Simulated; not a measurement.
# Phonon dispersion of LiH

LiH (space group Fm3̄m, No. 225); a = 3.908 Å. The phonons were computed with LDA from the forces in 5 × 5 × 5 supercells with displaced atoms, at the computed lattice constants. The density of states is smoothed a little.

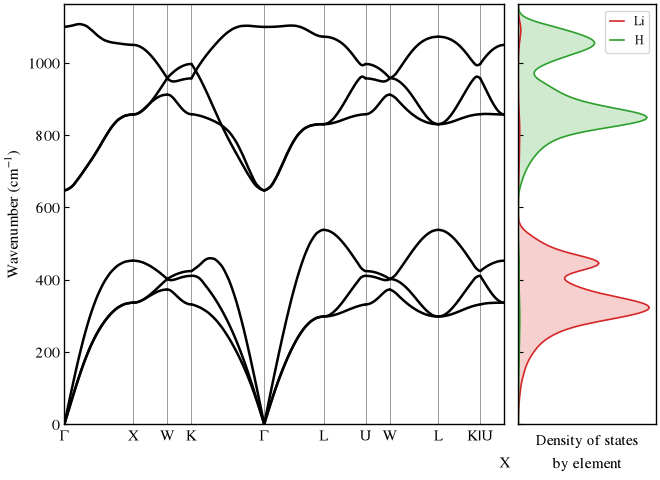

Six branches are drawn, three for each of the two atoms of the primitive cell. A gap from 538 to 647 cm⁻¹ parts the acoustic from the optical branches. Under the gap Li carries nearly 100 % of the kinetic energy, over it H carries nearly 100 %. Half of the modes lie below 538 cm⁻¹. The slopes of the acoustic branches next to Γ give speeds of sound towards X of 7.4 km/s for the two transverse waves and 10.6 km/s for the longitudinal one. Along Γ–X, for example, the two lowest branches coincide: they are the transverse acoustic pair, which reaches 336 cm⁻¹ at X. With these modes the heat capacity at 300 K is 52 % of the Dulong–Petit value. The LO–TO splitting is included. It puts the highest mode at Γ, approached from X, at 1099 cm⁻¹; without it all modes there would lie at 647 cm⁻¹ or below.

| point | frequencies (cm⁻¹) |
| --- | --- |
| Γ | 0.0 (3×), 647 (2×), 1099 |
| X | 336 (2×), 452, 857 (2×), 1049 |
| W | 372, 402 (2×), 912, 958 (2×) |
| K | 331, 410, 424, 858, 957, 996 |
| L | 298 (2×), 538, 830 (2×), 1072 |
| U | 331, 410, 424, 858, 957, 996 |

Measured cost: 3.5 min on 1 × NVIDIA GB200 with 18 threads of Arm Neoverse V2, shared host (finite-displacement phonons and thermal conductivity, LDA, LiH, 2 atoms in the unit cell, k-mesh 10×10×10, cutoff 420 eV, supercell 5×5×5, third-order supercell 5×5×5, dense mesh 27×27×27).
